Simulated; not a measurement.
## Run report: SrZn2As2, single-point calculation

SrZn2As2 (P-3m1, 5 atoms in the cell), computed with DFT r2SCAN, scalar-relativistic, plane waves, PAW, no spin polarisation.

The structure derives from a Materials Project entry. Figures and captions count atoms from 1; the log counts them from 0 in places.

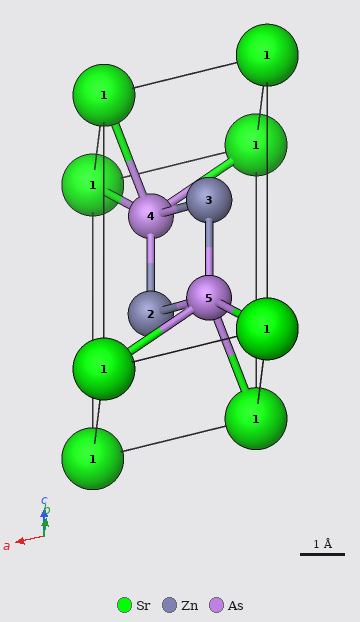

**Figure 1.** The input geometry (ball-and-stick view of the cell of the calculation, seen at an oblique angle; atoms are numbered from 1 in the order of the input). An atom can appear more than once, as a periodic image.

Input:
```yaml
crystal:
  lattice:
    - [4.2158774965, 0.0, 0.0]
    - [-2.1079387482, 3.6510570112, 0.0]
    - [0.0, 0.0, 7.27099062]
  atoms:
    - { symbol: Sr, position: [0.0, 0.0, 0.0] }
    - { symbol: Zn, position: [0.66666667, 0.33333333, 0.37131616] }
    - { symbol: Zn, position: [0.33333333, 0.66666667, 0.62868384] }
    - { symbol: As, position: [0.66666667, 0.33333333, 0.72789612] }
    - { symbol: As, position: [0.33333333, 0.66666667, 0.27210388] }
basis:
  ecutwfc: 500
  fft_grid_basis: typed
kpoints:
  mp_grid: { grid: [9, 9, 6] }
hamiltonian:
  xc: r2scan
  pseudopotentials: { kind: paw }
scf:
  occupations: { method: gaussian, width: 0.05 }
  n_extra_bands: 6
output:
  forces: true
  stress: false
  eigenvalues: true
  bader: false
  write_density: false
  volumetric_format: npy
  band_densities:
    - { e_range: [-0.96, -0.35] }
    - { e_range: [0.35, 0.96] }
    - { e_range: [-5.92, -4.05] }
    - { e_range: [-4.05, -2.21] }
    - { e_range: [-5.93, -0.33] }
    - { e_range: [-8.0, -7.34] }
    - { e_range: [-12.71, -11.19] }
  dos:
    e_range: [-30, 8]
    de: 0.02
    method: { smearing: { sigma: 0.03, scheme: gaussian } }
    projected: { site_lists: { As: [As], Sr: [Sr], Zn: [Zn] } }
checkpoint:
  read: start.run
  write: ck
  compress: false
  write_wavefunctions: false
  write_every: 100000
```

Launched with:
```bash
dft run input.yaml --threads 2 --pin off --max-ram 4096MiB --backend cpu --events-out ev --progress --plain --runs-dir out
```

The program's output:
```
scf.n_extra_bands = 6 over 32 filled bands (N_el = 64.0): the run solves 38 bands
Engine: dft, aarch64-unknown-linux-gnu
Pseudopotentials: kind: paw
Pseudopotential: Sr, paw, valence charge 10, recommended cutoff 500 eV (meta_gga), Sr.paw
Pseudopotential: Zn, paw, valence charge 12, recommended cutoff 500 eV (meta_gga), Zn.paw
Pseudopotential: As, paw, valence charge 15, recommended cutoff 500 eV (meta_gga), As.paw
Functional definition: r2SCAN
  parameter k0 = 0.174
  parameter k1 = 0.065
  parameter a1 = 4.9479
  exchange = r2scan_x(k0 = k0, k1 = k1, a1 = a1)
  correlation = r2scan_c
Crystal: 5 atoms, lattice volume = 111.918 Å³
Basis set: ecut = 500 eV, 2901 PW (Γ), exchange–correlation on 128×128×216 points (64 copies of the dense FFT grid, shifted against one another)
Bands: 38, of which v1, the nominal top of the filled ones, is band 32 counted from 1 (31 counted from 0)
Symmetry: 12 space group operations
Space group: P-3m1 (ITA 164), of the structure as read, at distance tolerance 4.8e-5 Å
k-points: 62 of 486
Non-local potential: Sr, projectors of the file, l = 0: 3, l = 1: 2, l = 2: 2
Non-local potential: Zn, projectors of the file, l = 0: 2, l = 1: 2, l = 2: 3, l = 3: 1
Non-local potential: As, projectors of the file, l = 0: 2, l = 1: 2, l = 2: 3, l = 3: 1
PAW form: soft (Blöchl's): semilocal exchange-correlation on the pseudo side does not see the compensation charge
PAW frozen core: Sr, regenerated for the run's functional (the file was generated under x = pbe(κ = 0.804, μ = 0.2195149727645171), c = pbe(β = 0.06672455060314922))
PAW frozen core: Zn, regenerated for the run's functional (the file was generated under x = pbe(κ = 0.804, μ = 0.2195149727645171), c = pbe(β = 0.06672455060314922))
PAW frozen core: As, regenerated for the run's functional (the file was generated under x = pbe(κ = 0.804, μ = 0.2195149727645171), c = pbe(β = 0.06672455060314922))
PAW one-centre angular grid: Sr, 302 points (default); XC on 160 Gauss nodes
PAW one-centre angular grid: Zn, 590 points (default); XC on 261 of its mesh's 2673 points in the sphere
PAW one-centre angular grid: As, 590 points (default); XC on 160 Gauss nodes
Initial density: read from a saved state, or passed on in memory by an earlier SCF of this step, an earlier step, the calling program or the single point that the run made first
Stability of the state it starts from, as read at its close in the unpolarized treatment: not read negative (Ritz values of 1 − χ₀K, real part plus size of imaginary part, from 0.97 to 1.4, by its mixing steps under the symmetry group of the SCF that read it)
Initial wavefunctions: pseudopotential atomic-orbital guess
Functional: x = r2scan, c = r2scan; τ floored in thin density (d = 2e-4 eV/Å³)
iter 1 solved again at ethr=1.90e-6 eV; its pass at ethr=3.10e-3 eV (dr2=1.22e-3 eV) is discarded
SCF iter   1: F=—  HF=-19939.699639 eV  |F-HF|=—  |Δ(HF+E_count)|=         —  Δρ=6.02e-6  dr2=8.32e-8  dr2_τ=2.47e-9  ethr=1.90e-6  ⟨swp⟩=3.0  Hψ=17562  notcnv=0
eigensolver tolerance schedule: the retry pair's looser diagonalisation over-reported the residual by 14610.22 of it (diagonalisation noise at an unbounded share of the residual, at the tolerance the schedule requests for it); recorded, not acted on — ethr = c·dr2/N_el stays at c = 1.0e-1
preconditioner: auto → Resta (q_TF=auto, 2.486 Å⁻¹)  ε∞=4.9  [insulator: Δε(μ)=0.721 eV  Ē_g=11.542 eV  σ=0.050 eV  W_gap=1.00  n_scr=34 (ndim 8)  ℏωp=22.7 eV  f_vac=0.023  D(μ)=0.00/eV (n_scr^D=0)  ε∞_Penn≈4.9]
SCF iter   2: F=—  HF=-19939.699640 eV  |F-HF|=—  |Δ(HF+E_count)|=   1.30e-6  Δρ=3.51e-6  dr2=2.29e-8  dr2_τ=8.41e-10  ethr=1.30e-10  ⟨swp⟩=9.9  Hψ=14709  notcnv=0
SCF iter   3: F=-19939.699640 eV  HF=-19939.699640 eV  |F-HF|=1.31e-9  |Δ(HF+E_count)|=   2.76e-9  Δρ=1.82e-6  dr2=6.37e-9  dr2_τ=1.66e-10  ethr=3.58e-11  ⟨swp⟩=2.1  Hψ=7046  notcnv=0
SCF 1 converged in 3 iterations: F = -19939.699640 eV  dr2 = 6.37e-9
  greatest PAW one-centre occupation: 0.999 electrons in one spin orbital (limit 2), on the As atom at site 4 (counted from 0), in its partial waves of l = 2
NSCF: frozen V_eff on 1 k-points
SCF converged after 3 iterations
Free energy (F): -19939.699640 eV
Harris-Foulkes:  -19939.699640 eV  (|F-HF|=1.31e-9)
Internal energy: -19939.699640 eV  (E = F + TS)
E sigma→0 (E₀):  -19939.699640 eV
Fermi energy:    9.437417 eV
--- Per-component energies (eV) ---
  E_band       = -537.540876
  E_kinetic    = 715.043002
  E_local      = -8247.968708  (includes V_loc(G=0)·N_el)
  E_nonlocal   = 95.260924
  E_hartree    = 3876.292164
  E_xc         = -561.445794
  E_vxc        = -455.437534  (∫ρ·V_xc dr)
  E_paw        = -10110.304264  (= ΣΔE_a)
  E_vpaw       = -420.976482  (= ΣTr[D̂ρ^β])
  E_aug_tail   = -0.000109  (compensation charges beyond the density's cutoff)
  E_vtau       = 23.952230  (kinetic-family band-sum trace: ∫τ·v_τ [+ j·A + Jᵃ·Aᵃ] dr)
  E_ewald      = -5703.150767
  E_core_change = -3.426089  (= ΣΔE_core)
  E_smearing   = -0.000000  (= −TS)
  E_closure    = -0.000000  (closes the sum)
  Σ components = -19939.699640   (vs F -19939.699640, Δ=0.00e0)
--- Forces (eV/Å), atoms counted from 1 ---
  atom   1  Sr     0.00000000    -0.00000000     0.00000000
  atom   2  Zn     0.00000000     0.00000000     0.00048386
  atom   3  Zn    -0.00000000    -0.00000000    -0.00048386
  atom   4  As     0.00000000     0.00000000    -0.00821188
  atom   5  As     0.00000000    -0.00000000     0.00821188
  max |Σ_I F_I| component: 1.85e-17 eV/Å
--- Band table (eV; the first three rows and the last of 62) ---
  k-point 0: bands = ["-27.4877", "-26.4916", "-26.4916", "-26.4914", "-26.4914", "-26.4770", "-26.4769", "-26.4755", "-26.4755", "-26.4751", "-26.4751", "-9.0192", "-8.8468", "-8.8468", "-3.2415", "-2.0572", "1.4775", "1.4775", "1.5366", "1.5366", "1.7347", "1.7347", "1.7511", "1.8223", "1.9359", "1.9359", "3.8900", "7.7599", "7.7599", "8.9311", "9.0772", "9.0772", "9.7985", "10.3796", "11.5037", "12.4486", "12.4486", "13.1384"]
  k-point 1: bands = ["-27.4877", "-26.4916", "-26.4916", "-26.4914", "-26.4914", "-26.4770", "-26.4769", "-26.4754", "-26.4754", "-26.4751", "-26.4751", "-9.0202", "-8.8468", "-8.8468", "-3.1867", "-2.1329", "1.4760", "1.4760", "1.5379", "1.5379", "1.6993", "1.7357", "1.7357", "1.8276", "1.9350", "1.9350", "4.1000", "7.8210", "7.8210", "8.3147", "8.9477", "8.9477", "9.7993", "10.8801", "11.6887", "12.5085", "12.5085", "13.1409"]
  k-point 2: bands = ["-27.4877", "-26.4917", "-26.4917", "-26.4914", "-26.4914", "-26.4770", "-26.4769", "-26.4754", "-26.4754", "-26.4751", "-26.4751", "-9.0223", "-8.8468", "-8.8468", "-3.0466", "-2.3142", "1.4732", "1.4732", "1.5403", "1.5403", "1.6196", "1.7377", "1.7377", "1.8303", "1.9331", "1.9331", "4.5830", "7.4242", "7.9947", "7.9947", "8.6516", "8.6516", "9.8195", "11.1240", "12.4479", "12.4479", "12.5289", "13.5626"]
  k-point 61: bands = ["-27.4747", "-26.4913", "-26.4912", "-26.4912", "-26.4895", "-26.4765", "-26.4765", "-26.4756", "-26.4753", "-26.4753", "-26.4740", "-9.0131", "-9.0131", "-8.9226", "-1.9268", "-1.9268", "1.6156", "1.6306", "1.6306", "1.6700", "1.6787", "1.7415", "1.7415", "1.8698", "2.0492", "2.0492", "3.9671", "3.9671", "5.2692", "6.2961", "7.0970", "7.0970", "11.4726", "11.4726", "13.9681", "14.0630", "14.2416", "14.2416"]
--- Band densities, each state counted as filled ---
  window                                       electrons  max residual (eV)  cut levels
  e_range: [-0.96, -0.35]                       0.267490             2.2e-6           0
  e_range: [0.35, 0.96]                         0.201646             1.3e-4           0
  e_range: [-5.92, -4.05]                       3.629630             2.3e-6           0
  e_range: [-4.05, -2.21]                       4.547325             2.4e-6           0
  e_range: [-5.93, -0.33]                      12.000000             2.4e-6           0
  e_range: [-8, -7.34]                         20.000000             2.4e-6           0
  e_range: [-12.71, -11.19]                     4.000000             1.2e-6           0
```

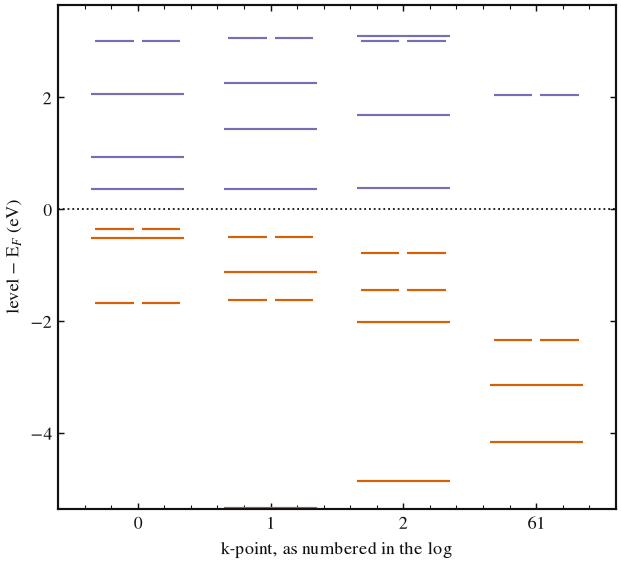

**Figure 2.** Kohn–Sham levels near the Fermi level (dotted) at the few k-points that the log prints; levels within 0.02 eV of each other stand side by side. Among these points the highest filled and lowest empty levels are 0.72 eV apart, which is the gap on the mesh.

Summary:

| quantity | value |
| --- | --- |
| outcome | converged |
| space group (tolerance 0.01 Å) | P-3m1 (164) |
| electrons treated | 64 |
| free energy | −19939.6996 eV |
| Fermi energy | 9.437 eV |
| gap on the k-point mesh | 0.72 eV |
| largest force (length of the vector) | 0.008 eV/Å |
| hardware | 2 threads of Arm Neoverse N1, 98 GiB of memory available, shared host |
| wall time | 35 s (CPU time 68 s) |
| peak memory | 0.75 GiB |
